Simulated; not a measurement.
# FHMgS: a spread of methods and bases

How do the results and run time of FHMgS respond when the settings are drawn wide?

Method: the settings change from run to run; program: unnamed code, Gaussian basis.

### Step 1. The molecule

The structure was relaxed beforehand with PBE0-D4 in a triple-zeta def2 set.

SMILES `[F][Mg][SH]`, 4 atoms, charge 0, spin multiplicity 1.

Atoms are counted from 1 here; the program's logs count them from 0.

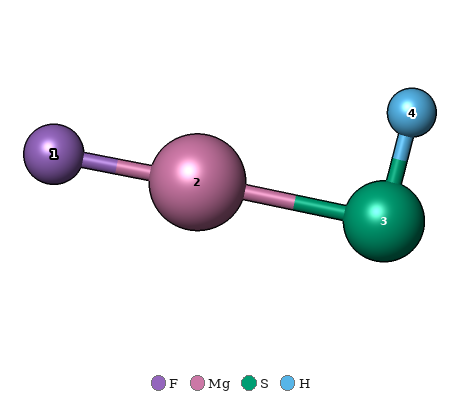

The structure; fluorine purple, magnesium pink, sulfur teal, hydrogen blue; atoms are numbered from 1 in the order of the file.

### Step 2. BCCD(T)/def2-TZVPD

Set apart from the defaults: the search for lower states set to light.

The input, in.yaml:

```yaml
crystal:
  periodic: [false, false, false]
  atoms:
    - {symbol: F, position_ang: [-1.161019, 0.391036, 2.153592]}
    - {symbol: Mg, position_ang: [-0.512081, 0.205831, 0.539691]}
    - {symbol: S, position_ang: [0.306571, -0.020732, -1.572591]}
    - {symbol: H, position_ang: [1.422028, -0.636434, -1.140893]}
basis:
  gaussian: {orbitals: def2-TZVPD}
hamiltonian: {xc: {name: HF}}
correlation: {method: bccd_t}
scf: {lower_state_search: light}
```

Run with:

```
> dft run in.yaml --threads 4 --pin off --events-out ev --progress --plain --max-ram 10444MiB
```

Log:

```text
Functional definition: HF
  name "HF"
  cite "Fock, Z. Phys. 61, 126 (1930) doi:10.1007/BF01340294"
  parent pbe
  exchange = exact_x
  correlation = 0
919 factors; integrals over basis functions are off by at most 9.8e-4 eV
mean field evaluation 1: about -18972.8051 eV, gradient 3.6e1 eV
mean field evaluation 2: about -18972.8403 eV, gradient 3.6e1 eV
mean field evaluation 4: about -18975.3863 eV, gradient 2.0e0 eV
mean field evaluation 8: about -18975.4260 eV, gradient 3.1e-1 eV
mean field evaluation 16: about -18974.3809 eV, gradient 2.8e1 eV
mean field -18975.42690473 eV, -697.3340767424 hartree, gradient 8.2e-6 eV, S^2 0.000000; 0 other end points of the search recorded, 0 dependent functions left out
7 core orbitals not correlated: weight in the atoms' cores, before any rotation towards them, 1.000 or more for the frozen orbitals, at most 0.000 for the correlated occupied ones
reference -18975.42690473 eV, -697.3340767424 hartree; 12, 12 occupied and 111, 111 virtual orbitals, 919 factors
second order -17.14099514 eV of doubles, -0.00000000 eV of singles
cycle   1  -17.39166673 eV  change   -2.5e-1 eV  update   8.4e-2
cycle   2  -17.66211781 eV  change   -2.7e-1 eV  update   3.1e-2
cycle   3  -17.75423519 eV  change   -9.2e-2 eV  update   1.6e-2
cycle   4  -17.74419279 eV  change    1.0e-2 eV  update   3.9e-3
cycle   5  -17.74021909 eV  change    4.0e-3 eV  update   1.4e-3
cycle   6  -17.74008074 eV  change    1.4e-4 eV  update   4.9e-4
cycle   7  -17.73988272 eV  change    2.0e-4 eV  update   1.9e-4
cycle   8  -17.73985760 eV  change    2.5e-5 eV  update   6.5e-5
cycle   9  -17.73986829 eV  change   -1.1e-5 eV  update   2.5e-5
perturbative correction -0.54545679 eV, -0.0200451672 hartree
Total energy: -18993.71222981 eV, -698.0060500449 hartree
```

Wall time 3.2 s (4 threads of Arm Neoverse V2, shared host); peak memory 0.75 GiB.

### Step 3. PBE-QIDH/STO-3G

Set apart from the defaults: multiplicity 3.

in.yaml, as its differences from that of step 2:

```diff
@@ -8,5 +8,5 @@
 basis:
-  gaussian: {orbitals: def2-TZVPD}
-hamiltonian: {xc: {name: HF}}
-correlation: {method: bccd_t}
-scf: {lower_state_search: light}
+  gaussian: {orbitals: STO-3G}
+magnetization: {spin_polarized: true, initial_magnetization: 2}
+hamiltonian: {xc: {name: PBE-QIDH}}
+output: {forces: true}
```

The command is unchanged.

Log, shortened:

```text
Functional definition: PBE-QIDH
  name "PBE-QIDH"
  cite "Brémond, Sancho-García, Pérez-Jiménez & Adamo, J. Chem. Phys. 141, 031101 (2014) doi:10.1063/1.4890314"
  cite "Perdew, Burke & Ernzerhof, Phys. Rev. Lett. 77, 3865 (1996) doi:10.1103/PhysRevLett.77.3865"
[...]
261 factors; integrals over basis functions are off by at most 1.9e-4 eV
[...]
mean field -18763.37415537 eV, -689.5412819380 hartree, gradient 6.7e-6 eV, S^2 2.006123; 5 other end points of the search recorded, 0 dependent functions left out
7 core orbitals not correlated: weight in the atoms' cores, before any rotation towards them, 1.000 or more for the frozen orbitals, at most 0.000 for the correlated occupied ones
reference -18763.37416002 eV, -689.5412821090 hartree; 13, 11 occupied and 4, 6 virtual orbitals, 261 factors
second order -1.94447272 eV of doubles, -0.00000000 eV of singles
[...]
Total energy: -18764.02231759 eV, -689.5651014605 hartree
Atom 0 at    -1.161019     0.391036     2.153592 Å, force     0.190379    -0.024648    -0.793511 eV/Å
Atom 1 at    -0.512081     0.205831     0.539691 Å, force    -1.932837     0.475253     5.630323 eV/Å
Atom 2 at     0.306571    -0.020732    -1.572591 Å, force     1.613892    -0.373701    -4.950593 eV/Å
Atom 3 at     1.422028    -0.636434    -1.140893 Å, force     0.128567    -0.076904     0.113780 eV/Å
Dipole moment:     0.497668    -0.173158    -0.902132 e Å
```

Run time: 1.5 s. Hardware: 4 threads of Arm Neoverse V2, shared host.

Largest force 5.972 eV/Å, dipole 5.02 D, ⟨S²⟩ 2.006.

### Step 4. r2SCAN/pcseg-2

Set apart from the defaults: rVV10 dispersion.

in.yaml, as its differences from that of step 3:

```diff
@@ -8,5 +8,4 @@
 basis:
-  gaussian: {orbitals: STO-3G}
-magnetization: {spin_polarized: true, initial_magnetization: 2}
-hamiltonian: {xc: {name: PBE-QIDH}}
+  gaussian: {orbitals: pcseg-2}
+hamiltonian: {xc: {name: r2SCAN}, dispersion: rvv10}
 output: {forces: true}
```

Launched as before.

Log, shortened:

```text
Functional definition: r2SCAN+rVV10
  name "r2SCAN+rVV10"
  cite "Furness, Kaplan, Ning, Perdew & Sun, J. Phys. Chem. Lett. 11, 8208 (2020) doi:10.1021/acs.jpclett.0c02405"
  cite "Furness, Kaplan, Ning, Perdew & Sun, J. Phys. Chem. Lett. 11, 9248 (2020) doi:10.1021/acs.jpclett.0c03077"
  cite "Vydrov & Van Voorhis, J. Chem. Phys. 133, 244103 (2010) doi:10.1063/1.3521275"
  cite "Sabatini, Gorni & de Gironcoli, Phys. Rev. B 87, 041108(R) (2013) doi:10.1103/PhysRevB.87.041108"
  cite "Ning et al., Phys. Rev. B 106, 075422 (2022) doi:10.1103/PhysRevB.106.075422"
  parent "r2scan"
[...]
674 factors; their error is unknown
[...]
mean field -19013.56610919 eV, -698.7356666547 hartree, gradient 3.4e-5 eV, S^2 0.000000; 0 other end points of the search recorded, 0 dependent functions left out
[...]
reference -19013.56612106 eV, -698.7356670908 hartree; 19, 19 occupied and 78, 78 virtual orbitals, 674 factors
Total energy: -19013.56612106 eV, -698.7356670908 hartree
Atom 0 at    -1.161019     0.391036     2.153592 Å, force    -0.032426     0.007895     0.095297 eV/Å
Atom 1 at    -0.512081     0.205831     0.539691 Å, force     0.013557    -0.003229    -0.040617 eV/Å
Atom 2 at     0.306571    -0.020732    -1.572591 Å, force     0.010395     0.001210    -0.070885 eV/Å
Atom 3 at     1.422028    -0.636434    -1.140893 Å, force     0.008474    -0.005876     0.016204 eV/Å
Dipole moment:     0.164673    -0.083088    -0.020440 e Å
```

Wall time 1.8 s (4 threads of Arm Neoverse V2, shared host).

Largest force 0.101 eV/Å, dipole 0.89 D.

### Step 5. B3LYP/cc-pVDZ

This run has charge -1, multiplicity 2, D3(BJ) dispersion.

in.yaml, as its differences from that of step 4:

```diff
@@ -8,4 +8,5 @@
 basis:
-  gaussian: {orbitals: pcseg-2}
-hamiltonian: {xc: {name: r2SCAN}, dispersion: rvv10}
-output: {forces: true}
+  gaussian: {orbitals: cc-pVDZ}
+total_charge: -1
+magnetization: {spin_polarized: true, initial_magnetization: 1}
+hamiltonian: {xc: {name: B3LYP}, dispersion: d3bj}
```

Same command.

Log, shortened:

```text
Functional definition: B3LYP
  name "B3LYP"
  cite "Stephens, Devlin, Chabalowski & Frisch, J. Phys. Chem. 98, 11623 (1994) doi:10.1021/j100096a001"
  cite "Becke, Phys. Rev. A 38, 3098 (1988) doi:10.1103/PhysRevA.38.3098"
  cite "Lee, Yang & Parr, Phys. Rev. B 37, 785 (1988) doi:10.1103/PhysRevB.37.785"
  cite "Vosko, Wilk & Nusair, Can. J. Phys. 58, 1200 (1980) doi:10.1139/p80-159"
[...]
532 factors; integrals over basis functions are off by at most 7.2e-4 eV
[...]
mean field -19017.03455502 eV, -698.8631296880 hartree, gradient 1.3e-5 eV, S^2 0.751313; 0 other end points of the search recorded, 0 dependent functions left out
reference -19017.03477722 eV, -698.8631378536 hartree; 20, 19 occupied and 35, 36 virtual orbitals, 532 factors
Total energy: -19017.15249815 eV, -698.8674640180 hartree
```

It took 1.3 s on 4 threads of Arm Neoverse V2, shared host.

⟨S²⟩ 0.751.

### Step 6. revPBE/def2-SVPD

Options: density fitting with def2-universal-jkfit, D3(BJ) with three-body dispersion.

in.yaml, as its differences from that of step 5:

```diff
@@ -8,5 +8,3 @@
 basis:
-  gaussian: {orbitals: cc-pVDZ}
-total_charge: -1
-magnetization: {spin_polarized: true, initial_magnetization: 1}
-hamiltonian: {xc: {name: B3LYP}, dispersion: d3bj}
+  gaussian: {orbitals: def2-SVPD, fitting: {mean_field: def2-universal-jkfit}}
+hamiltonian: {xc: {name: revPBE}, dispersion: d3bjatm}
```

Launched as before.

Log:

```text
Functional definition: revPBE
  name "revPBE"
  cite "Zhang & Yang, Phys. Rev. Lett. 80, 890 (1998) doi:10.1103/PhysRevLett.80.890"
  cite "Perdew, Burke & Ernzerhof, Phys. Rev. Lett. 77, 3865 (1996) doi:10.1103/PhysRevLett.77.3865"
  parameter kappa = 1.245
  parameter beta = 0.06672455060314922
  exchange = pbe_x(kappa = kappa, mu = beta*pi^2/3)
  correlation = pbe_c(beta = beta)
335 factors; integrals over basis functions are off by at most 3.5e-1 eV
mean field evaluation 1: about -18999.5432 eV, gradient 5.1e1 eV
mean field evaluation 2: about -18936.2645 eV, gradient 1.9e2 eV
mean field evaluation 4: about -19004.2323 eV, gradient 1.5e1 eV
mean field evaluation 8: about -19004.8353 eV, gradient 1.8e-1 eV
mean field -19004.83538372 eV, -698.4148184115 hartree, gradient 5.3e-5 eV, S^2 0.000000; 0 other end points of the search recorded, 0 dependent functions left out
reference -19004.83544012 eV, -698.4148204842 hartree; 19, 19 occupied and 60, 60 virtual orbitals, 335 factors
Total energy: -19004.97513282 eV, -698.4199540962 hartree
```

Wall time 0.5 s (4 threads of Arm Neoverse V2, shared host).

### Step 7. wB97/def2-mTZVPP

This run has finite nuclei.

in.yaml, as its differences from that of step 6:

```diff
@@ -8,3 +8,3 @@
 basis:
-  gaussian: {orbitals: def2-SVPD, fitting: {mean_field: def2-universal-jkfit}}
-hamiltonian: {xc: {name: revPBE}, dispersion: d3bjatm}
+  gaussian: {orbitals: def2-mTZVPP, nuclear_model: gaussian}
+hamiltonian: {xc: {name: wB97}}
```

Launched as before.

Log, shortened:

```text
Functional definition: wB97
  name "wB97"
  cite "Chai & Head-Gordon, J. Chem. Phys. 128, 084106 (2008) doi:10.1063/1.2834918"
  cite "Becke, J. Chem. Phys. 107, 8554 (1997) doi:10.1063/1.475007"
[...]
  # The coefficients of nought are those of the uniform gas.
[...]
      + integral(e_c_pw_opposite_spin*poly(b97_u_opposite, 1, cos1, cos2, cos3, cos4))
643 factors; their error is unknown
219 factors; integrals over basis functions are off by at most 3.1e-5 eV
[...]
mean field -19016.48866032 eV, -698.8430684279 hartree, gradient 1.8e-5 eV, S^2 0.000000; 0 other end points of the search recorded, 0 dependent functions left out
reference -19016.48865244 eV, -698.8430681381 hartree; 19, 19 occupied and 51, 51 virtual orbitals, 643 factors
Total energy: -19016.48865244 eV, -698.8430681381 hartree
```

Run time: 0.9 s. Hardware: 4 threads of Arm Neoverse V2, shared host.

### Step 8. CCSDT/6-31G

Options: a grid of angular degree 23, relativity set to scalar, high accuracy.

in.yaml, as its differences from that of step 7:

```diff
@@ -8,3 +8,5 @@
 basis:
-  gaussian: {orbitals: def2-mTZVPP, nuclear_model: gaussian}
-hamiltonian: {xc: {name: wB97}}
+  gaussian: {orbitals: 6-31G, final_grid: {core_spheres: 8, valence_spheres: 7, degree: 23}}
+hamiltonian: {xc: {name: HF}, pseudopotentials: {relativity: scalar}}
+correlation: {method: ccsdt}
+accuracy: high
```

Same command.

Log, shortened:

```text
Functional definition: HF
  name "HF"
  cite "Fock, Z. Phys. 61, 126 (1930) doi:10.1007/BF01340294"
  parent pbe
[...]
756 factors; integrals over basis functions are off by at most 4.4e-9 eV
[...]
mean field -19007.33776989 eV, -698.5067794071 hartree, gradient 1.7e-8 eV, S^2 0.000000; 0 other end points of the search recorded, 0 dependent functions left out
7 core orbitals not correlated: weight in the atoms' cores, before any rotation towards them, 1.000 or more for the frozen orbitals, at most 0.000 for the correlated occupied ones
reference -19007.33776989 eV, -698.5067794071 hartree; 12, 12 occupied and 18, 18 virtual orbitals, 756 factors
second order -5.34213887 eV of doubles, -0.00000000 eV of singles
cycle   1  -5.39200645 eV  change   -5.0e-2 eV  update   9.1e-2
[...]
cycle  24  -5.72438571 eV  change   8.1e-12 eV  update   1.7e-9
Total energy: -19013.06215560 eV, -698.7171467019 hartree
Relativity: scalar
```

Wall time 2.5 s (4 threads of Arm Neoverse V2, shared host); peak memory 0.25 GiB.

T1 0.013.

### Step 9. r2SCAN/STO-3G

Set apart from the defaults: D4 dispersion, relativity set to scalar, high accuracy, the search for lower states set to off.

The input, in.yaml:

```yaml
crystal:
  periodic: [false, false, false]
  atoms:
    - {symbol: F, position_ang: [-1.161019, 0.391036, 2.153592]}
    - {symbol: Mg, position_ang: [-0.512081, 0.205831, 0.539691]}
    - {symbol: S, position_ang: [0.306571, -0.020732, -1.572591]}
    - {symbol: H, position_ang: [1.422028, -0.636434, -1.140893]}
basis:
  gaussian: {orbitals: STO-3G}
hamiltonian: {xc: {name: r2SCAN}, dispersion: d4, pseudopotentials: {relativity: scalar}}
accuracy: high
scf: {lower_state_search: off}
output: {forces: true}
```

Launched as before.

Log, shortened:

```text
Functional definition: r2SCAN
  name "r2SCAN"
  cite "Furness, Kaplan, Ning, Perdew & Sun, J. Phys. Chem. Lett. 11, 8208 (2020) doi:10.1021/acs.jpclett.0c02405"
  cite "Furness, Kaplan, Ning, Perdew & Sun, J. Phys. Chem. Lett. 11, 9248 (2020) doi:10.1021/acs.jpclett.0c03077"
  parent r2scan
[...]
413 factors; integrals over basis functions are off by at most 1.1e-7 eV
[...]
mean field -18815.28255657 eV, -691.4488804973 hartree, gradient 7.8e-9 eV, S^2 0.000000; 0 other end points of the search recorded, 0 dependent functions left out
[...]
reference -18815.28255690 eV, -691.4488805095 hartree; 19, 19 occupied and 5, 5 virtual orbitals, 413 factors
Total energy: -18815.29434838 eV, -691.4493138382 hartree
Relativity: scalar
Atom 0 at    -1.161019     0.391036     2.153592 Å, force     0.816520    -0.232663    -2.034659 eV/Å
Atom 1 at    -0.512081     0.205831     0.539691 Å, force    -0.101897     0.027886     0.266305 eV/Å
Atom 2 at     0.306571    -0.020732    -1.572591 Å, force    -1.033778     0.385868     1.591731 eV/Å
Atom 3 at     1.422028    -0.636434    -1.140893 Å, force     0.319155    -0.181090     0.176622 eV/Å
Dipole moment:    -0.015278    -0.020047     0.301136 e Å
Checks for a lower state left out: stability, starts, cluster_reference, orbital_swaps, neighbouring_geometries, increment
```

Run time: 0.85 s. Hardware: 4 threads of Arm Neoverse V2, shared host.

Largest force 2.205 eV/Å, dipole 1.45 D.

### Step 10. rPW86-PBE/STO-3G

Set apart from the defaults: charge +1, multiplicity 2, D3(BJ) dispersion, the search for lower states set to full.

in.yaml, as its differences from that of step 9:

```diff
@@ -9,5 +9,6 @@
   gaussian: {orbitals: STO-3G}
-hamiltonian: {xc: {name: r2SCAN}, dispersion: d4, pseudopotentials: {relativity: scalar}}
-accuracy: high
-scf: {lower_state_search: off}
+total_charge: 1
+magnetization: {spin_polarized: true, initial_magnetization: 1}
+hamiltonian: {xc: {name: rPW86-PBE}, dispersion: d3bj}
+scf: {lower_state_search: full}
 output: {forces: true}
```

Launched as before.

Log, shortened:

```text
Functional definition: rPW86-PBE
  name "rPW86-PBE"
  cite "Murray, Lee & Langreth, J. Chem. Theory Comput. 5, 2754 (2009) doi:10.1021/ct900365q"
  cite "Perdew, Burke & Ernzerhof, Phys. Rev. Lett. 77, 3865 (1996) doi:10.1103/PhysRevLett.77.3865"
  parent pbe
[...]
261 factors; integrals over basis functions are off by at most 1.9e-4 eV
[...]
mean field -18800.13189431 eV, -690.8921039289 hartree, gradient 7.2e-6 eV, S^2 0.751872; 13 other end points of the search recorded, 0 dependent functions left out
[...]
reference -18800.13194473 eV, -690.8921057816 hartree; 19, 18 occupied and 5, 6 virtual orbitals, 261 factors
Total energy: -18800.19158615 eV, -690.8942975633 hartree
Atom 0 at    -1.161019     0.391036     2.153592 Å, force     0.213563    -0.062090    -0.518836 eV/Å
Atom 1 at    -0.512081     0.205831     0.539691 Å, force    -0.126862     0.055861     0.103599 eV/Å
Atom 2 at     0.306571    -0.020732    -1.572591 Å, force    -1.130217     0.569847     0.144798 eV/Å
Atom 3 at     1.422028    -0.636434    -1.140893 Å, force     1.043516    -0.563617     0.270439 eV/Å
Dipole moment:     0.140419    -0.080363     0.085125 e Å
```

It took 2.6 s on 4 threads of Arm Neoverse V2, shared host.

Largest force 1.274 eV/Å, ⟨S²⟩ 0.752.

### Step 11. All runs side by side

```tsv
level	charge	multiplicity	geometry	functions	energy (eV)	time
BCCD(T)/def2-TZVPD	0	1	relaxed	130	-18993.712	3.2 s
PBE-QIDH/STO-3G	0	3	relaxed	24	-18764.022	1.5 s
r2SCAN/pcseg-2	0	1	relaxed	97	-19013.566	1.8 s
B3LYP/cc-pVDZ	-1	2	relaxed	55	-19017.152	1.3 s
revPBE/def2-SVPD	0	1	relaxed	79	-19004.975	0.5 s
wB97/def2-mTZVPP	0	1	relaxed	70	-19016.489	0.9 s
CCSDT/6-31G	0	1	relaxed	37	-19013.062	2.5 s
r2SCAN/STO-3G	0	1	relaxed	24	-18815.294	0.85 s
rPW86-PBE/STO-3G	1	2	relaxed	24	-18800.192	2.6 s
```

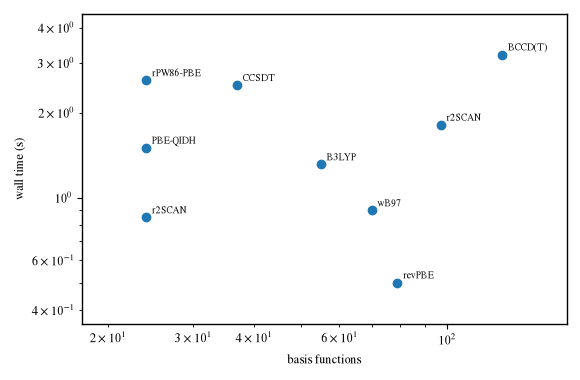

Wall time against the number of basis functions (shared host).

### Step 12. Summary of results

| quantity | value |
| --- | --- |
| runs | 9 |
| quickest | revPBE/def2-SVPD, 0.5 s |
| slowest | BCCD(T)/def2-TZVPD, 3.2 s |
| spread of total energies, same state and geometry | 201.2 eV |
| dipole, same state and geometry | 0.89 to 1.45 D |

What this shows: Run time spans a factor of 6, from revPBE/def2-SVPD to BCCD(T)/def2-TZVPD. The jobs differ in tasks and options as well as level. Total energies at one charge and spin differ by 201 eV between levels, so only differences within one level mean anything. Some of these runs are scalar-relativistic and others not, which shifts the totals of all-electron atoms past neon by eV; core potentials, where a basis has them, take the core out of the total altogether. At the PBE0-D4/def2-TZVP geometry and in the same state, runs without warnings or point charges leave forces up to 2.20 eV/Å (r2SCAN/STO-3G).
